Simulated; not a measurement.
# RbVF3: a scan of the volume, part 2 of 4

Aim, for RbVF3: follow energy and moments against volume.

DFT PBEsol, scalar-relativistic, plane waves, PAW.

**5. V/V0 = 0.92, start: ferromagnetic**

input.yaml reads:

```yaml
crystal:
  lattice:
    - [4.0673664712, 0.0, 0.0]
    - [0.0, 4.0673664712, 0.0]
    - [0.0, 0.0, 4.0673664712]
  atoms:
    - { symbol: Rb, position: [0.0, 0.0, 0.0] }
    - { symbol: V, position: [0.5, 0.5, 0.5], spin: 2.0 }
    - { symbol: F, position: [0.5, 0.5, 0.0] }
    - { symbol: F, position: [0.0, 0.5, 0.5] }
    - { symbol: F, position: [0.5, 0.0, 0.5] }
basis:
  ecutwfc: 420
kpoints:
  mp_grid: { grid: [8, 8, 8] }
hamiltonian:
  xc: pbesol
scf:
  occupations: { method: gaussian, width: 0.02 }
output:
  forces: true
  stress: true
  eigenvalues: true
  populations: true
magnetization:
  spin_polarized: true
```

Command:

```console
dft run input.yaml --threads 1 --pin off --max-ram 2560MiB --backend cpu --events-out ev --progress --plain --runs-dir out
```

Log:

```text
[... 43 lines left out ...]
SCF 1 converged in 10 iterations: F = -8508.069401 eV  dr2 = 3.16e-9
SCF converged after 10 iterations
Magnetization: 3.0000 μB (23.0000 up, 20.0000 down)
Absolute magnetization: 3.0495 μB (∫|ρ↑−ρ↓|, with the PAW one-centre terms)
Spin contamination: 0.0040 ħ² per cell (⟨S²⟩ above its minimum at these occupations)
Per-site moments (μB) at R_I (Å): [(0.0058011003764788386, 1.1863757455094812), (2.1581961715323166, 0.838894334685), (0.03375494744809809, 0.838894334685), (0.03375494744809795, 0.838894334685), (0.033754947448098156, 0.838894334685)]
Free energy (F): -8508.069401 eV
Harris-Foulkes:  -8508.069401 eV  (|F-HF|=2.81e-9)
Internal energy: -8508.069401 eV  (E = F + TS)
E sigma→0 (E₀):  -8508.069401 eV
Fermi energy:    10.989283 eV
--- Per-component energies (eV) ---
  E_band       = -323.958635
  E_kinetic    = 1151.366594
  E_local      = -3554.002377  (includes V_loc(G=0)·N_el)
  E_nonlocal   = 360.887324
  E_hartree    = 1381.969501
  E_xc         = -494.612043
  E_vxc        = -605.426250  (∫ρ·V_xc dr)
  E_paw        = -4242.361320  (= ΣΔE_a)
  E_vpaw       = -440.728797  (= ΣTr[D̂ρ^β])
  E_aug_tail   = 0.006396  (compensation charges beyond the density's cutoff)
  E_ewald      = -3111.724153
  E_core_change = 0.400678  (= ΣΔE_core)
  E_smearing   = -0.000000  (= −TS)
  E_closure    = 0.000000  (closes the sum)
  Σ components = -8508.069401   (vs F -8508.069401, Δ=0.00e0)
--- Forces (eV/Å), atoms counted from 1 ---
  atom   1  Rb    -0.00000000     0.00000000     0.00000000
  atom   2  V      0.00000000    -0.00000000    -0.00000000
  atom   3  F     -0.00000000     0.00000000    -0.00000000
  atom   4  F      0.00000000    -0.00000000     0.00000000
  atom   5  F      0.00000000    -0.00000000     0.00000000
  max |Σ_I F_I| component: 7.38e-29 eV/Å
--- Stress (GPa, compression-positive) ---
        5.481798      -0.000000       0.000000
        0.000000       5.481798       0.000000
        0.000000       0.000000       5.481798
  P = ⅓ Tr σ = 5.4818 GPa (54.818 kbar)
--- Band table (eV; the first three rows and the last of 70) ---
  k-point 0 ↑: bands = ["-54.4644", "-28.5352", "-28.5352", "-28.5352", "-17.6865", "-15.4988", "-15.2284", "-15.2284", "-1.8219", "-1.8219", "-1.8219", "2.4210", "2.4210", "2.4210", "3.5357", "3.5357", "3.5357", "3.9508", "3.9508", "3.9508", "9.3343", "9.3343", "9.3343", "11.2821", "11.2821", "11.7635", "14.1129", "14.1129"]
  k-point 1 ↑: bands = ["-54.4643", "-28.5413", "-28.5351", "-28.5351", "-17.6683", "-15.4969", "-15.2273", "-15.2180", "-1.8160", "-1.8001", "-1.8001", "2.2914", "2.4132", "2.4132", "3.4834", "3.4834", "3.4992", "3.7585", "3.9050", "3.9050", "9.3463", "9.4581", "9.4581", "11.2907", "11.4765", "12.0739", "14.2530", "14.3486"]
  k-point 2 ↑: bands = ["-54.4641", "-28.5561", "-28.5347", "-28.5347", "-17.6231", "-15.5116", "-15.2246", "-15.1742", "-1.8003", "-1.7458", "-1.7458", "1.9751", "2.3844", "2.3844", "3.3568", "3.3721", "3.3721", "3.4124", "3.7954", "3.7954", "9.3755", "9.7536", "9.7536", "11.3092", "11.8485", "12.9017", "14.6092", "14.9939"]
  k-point 34 ↓: bands = ["-51.8867", "-26.0563", "-26.0563", "-26.0563", "-17.4599", "-15.0248", "-15.0248", "-15.0248", "-2.2714", "-2.2714", "-2.2714", "1.0653", "2.0600", "2.0600", "3.0672", "3.0672", "3.0672", "4.2333", "4.2333", "4.2333", "13.5276", "13.5276", "13.5276", "14.8374", "14.8374", "14.8374", "14.9494", "14.9494"]
--- Löwdin populations: 5 sites ---
  site symbol       q [e]    m [muB]
     0     Rb      8.1444     0.0061
     1      V     11.9381     2.8844
     2      F      7.5868     0.0276
     3      F      7.5868     0.0276
     4      F      7.5868     0.0276
  spilling = 0.003654 (of n_electrons = 43.000000)
```

Run time: 12 s. Hardware: 1 thread of Arm Neoverse V1, shared host; peak memory 0.41 GiB.

Read-out: -1701.6139 eV/atom at zero smearing, pressure 5.48 GPa and a gap of 0.59 eV on the mesh. Site moments in spheres: V +2.16 μB; cell moment 3.00 μB.

**6. V/V0 = 0.96, start: ferromagnetic**

input.yaml, as its differences from that of step 5:

```diff
@@ -2,5 +2,5 @@
   lattice:
-    - [4.0673664712, 0.0, 0.0]
-    - [0.0, 4.0673664712, 0.0]
-    - [0.0, 0.0, 4.0673664712]
+    - [4.1254795579, 0.0, 0.0]
+    - [0.0, 4.1254795579, 0.0]
+    - [0.0, 0.0, 4.1254795579]
   atoms:
```

Command:

```console
dft run input.yaml --threads 1 --pin off --max-ram 2560MiB --backend cpu --events-out ev --progress --plain --runs-dir out
```

Log:

```text
Warning: RAYON_NUM_THREADS=1 ignored (pool sized by the plan → 1); use --threads N
[... 8 set-up lines as earlier in the session ...]
Crystal: 5 atoms, lattice volume = 70.214 Å³
Basis set: ecut = 420 eV, 1357 PW (Γ), exchange–correlation on 60×60×60 points (8 copies of the dense FFT grid, shifted against one another)
Bands: 28, of which v1, the nominal top of the filled ones, is band 22 counted from 1 (21 counted from 0)
[... 1 set-up line as earlier in the session ...]
Space group: Pm-3m (ITA 221), of the structure as read, at distance tolerance 4.1e-5 Å
Magnetic group: BNS 221.92 (UNI 1594), of the structure as read, at distance tolerance 4.1e-5 Å
k-points: 35 of 512
[... 11 set-up lines as earlier in the session ...]
Starting moments: Σ|m| = 2 μB on 1 of 5 sites
[... 2 set-up lines as earlier in the session ...]
SCF iter   1: F=—  HF=-8513.363173 eV  |F-HF|=—  |Δ(HF+E_count)|=         —  Δρ=1.45e-1 (↑1.45e-1 ↓9.12e-2)  dr2=2.99e1  dr2_m=1.67e0  M=3.000 μB ∫|m|=3.121 μB  β_m=0.30  ethr=3.10e-3  ⟨swp⟩=6.4  Hψ=8343  notcnv=0
Mixer restart at iter 1: flushing history
preconditioner: auto → Kerker (q_TF=auto, 2.514 Å⁻¹)  [metal: Δε(μ)=0.006 eV  Ē_g=12.269 eV  σ=0.020 eV  W_gap=0.18  n_scr=18 (ndim 8)  ℏωp=25.5 eV  f_vac=0.000  D(μ)=2.57/eV (n_scr^D=18)]
spin=Collinear: Kerker preconditioning applied to the charge; magnetization (m = ρ↑ − ρ↓) channel mixes plain (no charge-response kernel on spin).
SCF iter   2: F=—  HF=-8509.573388 eV  |F-HF|=—  |Δ(HF+E_count)|=    3.79e0  Δρ=6.84e-2 (↑6.84e-2 ↓3.13e-2)  dr2=6.13e0  dr2_m=6.07e-1  M=3.000 μB ∫|m|=3.070 μB  β_m=0.41  ethr=3.10e-3  ⟨swp⟩=3.0  Hψ=4662  notcnv=0  defer=128
preconditioner: auto → Resta (q_TF=auto, 2.514 Å⁻¹)  ε∞=4.7  [insulator: Δε(μ)=0.108 eV  Ē_g=13.272 eV  σ=0.020 eV  W_gap=1.00  n_scr=18 (ndim 8)  ℏωp=25.5 eV  f_vac=0.000  D(μ)=0.00/eV (n_scr^D=0)  ε∞_Penn≈4.7]
spin=Collinear: Resta preconditioning applied to the charge; magnetization (m = ρ↑ − ρ↓) channel mixes plain (no charge-response kernel on spin).
SCF iter   3: F=—  HF=-8508.383855 eV  |F-HF|=—  |Δ(HF+E_count)|=    1.19e0  Δρ=2.23e-2 (↑2.23e-2 ↓1.20e-2)  dr2=7.84e-1  dr2_m=5.74e-2  M=3.000 μB ∫|m|=3.049 μB  β_m=0.61  ethr=3.10e-3  ⟨swp⟩=3.0  Hψ=4549  notcnv=0  defer=133
SCF iter   4: F=—  HF=-8508.114343 eV  |F-HF|=—  |Δ(HF+E_count)|=   2.70e-1  Δρ=8.19e-3 (↑8.19e-3 ↓5.58e-3)  dr2=6.85e-2  dr2_m=4.46e-3  M=3.000 μB ∫|m|=3.047 μB  β_m=0.78  ethr=1.82e-3  ⟨swp⟩=3.0  Hψ=3968  notcnv=0  defer=124
SCF iter   5: F=—  HF=-8508.130976 eV  |F-HF|=—  |Δ(HF+E_count)|=   1.66e-2  Δρ=1.21e-3 (↑1.13e-3 ↓1.21e-3)  dr2=3.28e-3  dr2_m=2.29e-5  M=3.000 μB ∫|m|=3.049 μB  β_m=0.89  ethr=1.59e-4  ⟨swp⟩=2.9  Hψ=3982  notcnv=0  defer=121
SCF iter   6: F=—  HF=-8508.132157 eV  |F-HF|=—  |Δ(HF+E_count)|=   1.18e-3  Δρ=5.80e-4 (↑5.80e-4 ↓2.42e-4)  dr2=2.55e-4  dr2_m=3.71e-5  M=3.000 μB ∫|m|=3.049 μB  β_m=0.95  ethr=7.64e-6  ⟨swp⟩=2.2  Hψ=3425  notcnv=0  defer=121
SCF iter   7: F=—  HF=-8508.132267 eV  |F-HF|=—  |Δ(HF+E_count)|=   1.10e-4  Δρ=1.69e-4 (↑1.69e-4 ↓1.19e-4)  dr2=2.35e-5  dr2_m=2.39e-6  M=3.000 μB ∫|m|=3.049 μB  β_m=0.88  ethr=5.93e-7  ⟨swp⟩=2.0  Hψ=3767  notcnv=0  defer=121
SCF iter   8: F=—  HF=-8508.131709 eV  |F-HF|=—  |Δ(HF+E_count)|=   5.58e-4  Δρ=2.39e-5 (↑2.39e-5 ↓2.08e-5)  dr2=6.91e-7  dr2_m=4.97e-8  M=3.000 μB ∫|m|=3.049 μB  β_m=0.93  ethr=5.47e-8  ⟨swp⟩=2.0  Hψ=3465  notcnv=0  defer=121
SCF iter   9: F=—  HF=-8508.131711 eV  |F-HF|=—  |Δ(HF+E_count)|=   1.67e-6  Δρ=4.77e-6 (↑4.77e-6 ↓4.22e-6)  dr2=4.92e-8  dr2_m=1.02e-9  M=3.000 μB ∫|m|=3.049 μB  β_m=0.97  ethr=1.61e-9  ⟨swp⟩=2.0  Hψ=2961  notcnv=0  defer=121
SCF iter  10: F=-8508.131711 eV  HF=-8508.131711 eV  |F-HF|=4.87e-9  |Δ(HF+E_count)|=   1.53e-7  Δρ=1.00e-6 (↑9.99e-7 ↓1.00e-6)  dr2=3.37e-9  dr2_m=5.63e-12  M=3.000 μB ∫|m|=3.049 μB  ethr=1.14e-10  ⟨swp⟩=9.2  Hψ=8866  notcnv=0
SCF 1 converged in 10 iterations: F = -8508.131711 eV  dr2 = 3.37e-9
SCF converged after 10 iterations
Magnetization: 3.0000 μB (23.0000 up, 20.0000 down)
Absolute magnetization: 3.0527 μB (∫|ρ↑−ρ↓|, with the PAW one-centre terms)
Spin contamination: 0.0043 ħ² per cell (⟨S²⟩ above its minimum at these occupations)
Per-site moments (μB) at R_I (Å): [(0.005227622552165776, 1.203326260552998), (2.18958881757641, 0.8508801588168751), (0.03054266887962573, 0.8508801588168751), (0.030542668879625843, 0.8508801588168751), (0.030542668879626002, 0.8508801588168751)]
Free energy (F): -8508.131711 eV
Harris-Foulkes:  -8508.131711 eV  (|F-HF|=4.87e-9)
Internal energy: -8508.131711 eV  (E = F + TS)
E sigma→0 (E₀):  -8508.131711 eV
Fermi energy:    10.265073 eV
--- Per-component energies (eV) ---
  E_band       = -345.006259
  E_kinetic    = 1148.717410
  E_local      = -3618.476979  (includes V_loc(G=0)·N_el)
  E_nonlocal   = 360.461228
  E_hartree    = 1404.364984
  E_xc         = -493.816564
  E_vxc        = -604.327636  (∫ρ·V_xc dr)
  E_paw        = -4241.897576  (= ΣΔE_a)
  E_vpaw       = -440.115932  (= ΣTr[D̂ρ^β])
  E_aug_tail   = 0.006321  (compensation charges beyond the density's cutoff)
  E_ewald      = -3067.891214
  E_core_change = 0.400678  (= ΣΔE_core)
  E_smearing   = -0.000000  (= −TS)
  E_closure    = 0.000000  (closes the sum)
  Σ components = -8508.131711   (vs F -8508.131711, Δ=0.00e0)
--- Forces (eV/Å), atoms counted from 1 ---
  atom   1  Rb    -0.00000000     0.00000000     0.00000000
  atom   2  V      0.00000000    -0.00000000    -0.00000000
  atom   3  F     -0.00000000    -0.00000000     0.00000000
  atom   4  F      0.00000000    -0.00000000     0.00000000
  atom   5  F      0.00000000    -0.00000000     0.00000000
  max |Σ_I F_I| component: 8.16e-29 eV/Å
--- Stress (GPa, compression-positive) ---
        1.497577       0.000000       0.000000
        0.000000       1.497577       0.000000
        0.000000       0.000000       1.497577
  P = ⅓ Tr σ = 1.4976 GPa (14.976 kbar)
--- Band table (eV; the first three rows and the last of 70) ---
  k-point 0 ↑: bands = ["-55.1405", "-29.1939", "-29.1939", "-29.1939", "-18.1993", "-15.8923", "-15.6074", "-15.6074", "-2.3338", "-2.3338", "-2.3338", "1.9884", "1.9884", "1.9884", "3.1343", "3.1343", "3.1343", "3.4922", "3.4922", "3.4922", "8.7322", "8.7322", "8.7322", "10.5530", "10.5530", "10.9880", "13.6022", "13.6022"]
  k-point 1 ↑: bands = ["-55.1404", "-29.1988", "-29.1938", "-29.1938", "-18.1857", "-15.8869", "-15.6065", "-15.6003", "-2.3318", "-2.3154", "-2.3154", "1.8708", "1.9839", "1.9839", "3.0854", "3.0854", "3.1007", "3.3123", "3.4499", "3.4499", "8.7427", "8.8447", "8.8447", "10.5607", "10.7327", "11.2903", "13.7345", "13.8202"]
  k-point 2 ↑: bands = ["-55.1403", "-29.2103", "-29.1936", "-29.1936", "-18.1523", "-15.8874", "-15.6042", "-15.5696", "-2.3259", "-2.2697", "-2.2697", "1.5848", "1.9677", "1.9677", "2.9386", "2.9768", "2.9768", "3.0220", "3.3515", "3.3515", "8.7683", "9.1133", "9.1133", "10.5773", "11.0727", "12.1094", "14.0707", "14.3932"]
  k-point 34 ↓: bands = ["-52.5523", "-26.6892", "-26.6892", "-26.6892", "-18.0274", "-15.4450", "-15.4450", "-15.4450", "-2.7225", "-2.7225", "-2.7225", "0.7085", "1.7112", "1.7112", "2.6162", "2.6162", "2.6162", "3.7843", "3.7843", "3.7843", "12.8209", "12.8209", "12.8209", "14.0971", "14.0971", "14.2090", "14.2090", "14.2090"]
--- Löwdin populations: 5 sites ---
  site symbol       q [e]    m [muB]
     0     Rb      8.1481     0.0056
     1      V     11.9133     2.8966
     2      F      7.5946     0.0246
     3      F      7.5946     0.0246
     4      F      7.5946     0.0246
  spilling = 0.003601 (of n_electrons = 43.000000)
```

It took 13 s on 1 thread of Arm Neoverse V1, shared host; peak memory 0.41 GiB.

This run gives -1701.6263 eV/atom at zero smearing, pressure 1.50 GPa and a gap of 0.58 eV on the mesh. Site moments in spheres: V +2.19 μB; cell moment 3.00 μB.

**7. V/V0 = 1.04, start: ferromagnetic**

input.yaml, as its differences from that of step 6:

```diff
@@ -2,5 +2,5 @@
   lattice:
-    - [4.1254795579, 0.0, 0.0]
-    - [0.0, 4.1254795579, 0.0]
-    - [0.0, 0.0, 4.1254795579]
+    - [4.2370326268, 0.0, 0.0]
+    - [0.0, 4.2370326268, 0.0]
+    - [0.0, 0.0, 4.2370326268]
   atoms:
@@ -24,2 +24,6 @@
   populations: true
+  write_density: true
+  write_potential: true
+  elf: true
+  volumetric_format: npy
 magnetization:
```

Command:

```console
dft run input.yaml --threads 1 --pin off --max-ram 2560MiB --backend cpu --events-out ev --progress --plain --runs-dir out
```

Log, shortened:

```text
[...]
SCF converged after 11 iterations
Magnetization: 3.0000 μB (23.0000 up, 20.0000 down)
Absolute magnetization: 3.0602 μB (∫|ρ↑−ρ↓|, with the PAW one-centre terms)
Spin contamination: 0.0047 ħ² per cell (⟨S²⟩ above its minimum at these occupations)
[...]
       -0.000000      -4.114812       0.000000
        0.000000       0.000000      -4.114812
  P = ⅓ Tr σ = -4.1148 GPa (-41.148 kbar)
--- Band table (eV; the first three rows and the last of 70) ---
[... band rows left out ...]
[...]
--- Löwdin populations: 5 sites ---
  site symbol       q [e]    m [muB]
     0     Rb      8.1537     0.0047
     1      V     11.8690     2.9177
     2      F      7.6084     0.0192
     3      F      7.6084     0.0192
     4      F      7.6084     0.0192
  spilling = 0.003539 (of n_electrons = 43.000000)
```

Run time: 15 s. Hardware: 1 thread of Arm Neoverse V1, shared host; peak memory 0.42 GiB.

By site:

```
atom  moment in the atom's sphere (μB)  Löwdin electrons
 Rb1                              0.00              8.15
  V2                              2.25             11.87
  F3                              0.02              7.61
  F4                              0.02              7.61
  F5                              0.02              7.61
```

The Löwdin counts miss 0.15 of the 43 electrons, which the atomic orbitals do not span, so they are no charges.

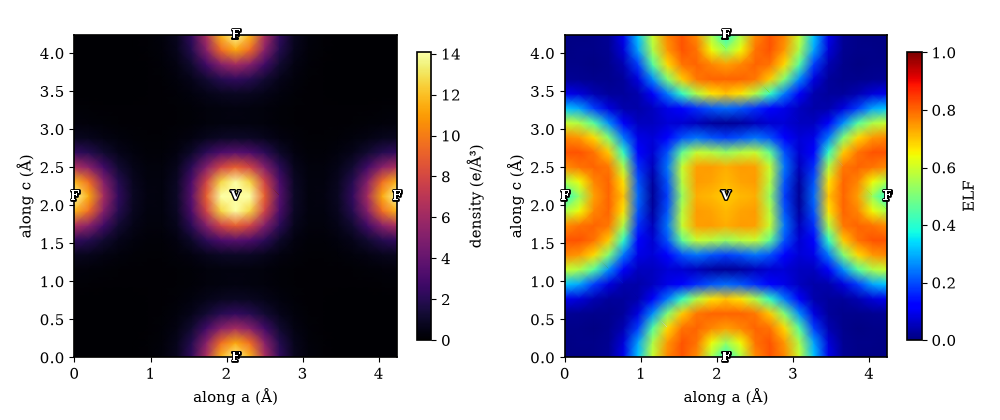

Density (left) and ELF (right) in a lattice plane of the grid's cell (edges 4.24 and 4.24 Å, at 0.500 of the third edge), which holds V and F. Only atoms in the plane are labelled; the density scale stops at 14.06 e/Å³. Both are smooth fields of the valence electrons: close to the nuclei they are not physical.

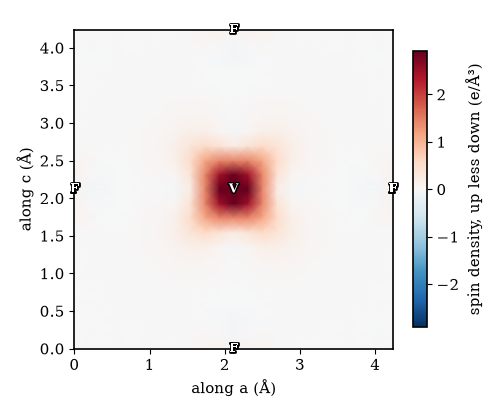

Spin density in a lattice plane of the grid's cell (edges 4.24 and 4.24 Å, at 0.500 of the third edge), which holds V and F.

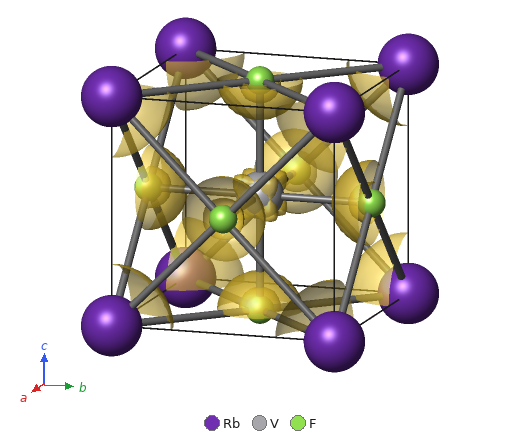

Surface of ELF = 0.76, drawn in one cell.

The highest ELF values outside the cores: 0.82 in the shell around F, 0.6 Å from F.

Result: -1701.6152 eV/atom at zero smearing, pressure -4.11 GPa and a gap of 0.56 eV on the mesh. Site moments in spheres: V +2.25 μB; cell moment 3.00 μB.

(Part 2 of 4 ends here.)
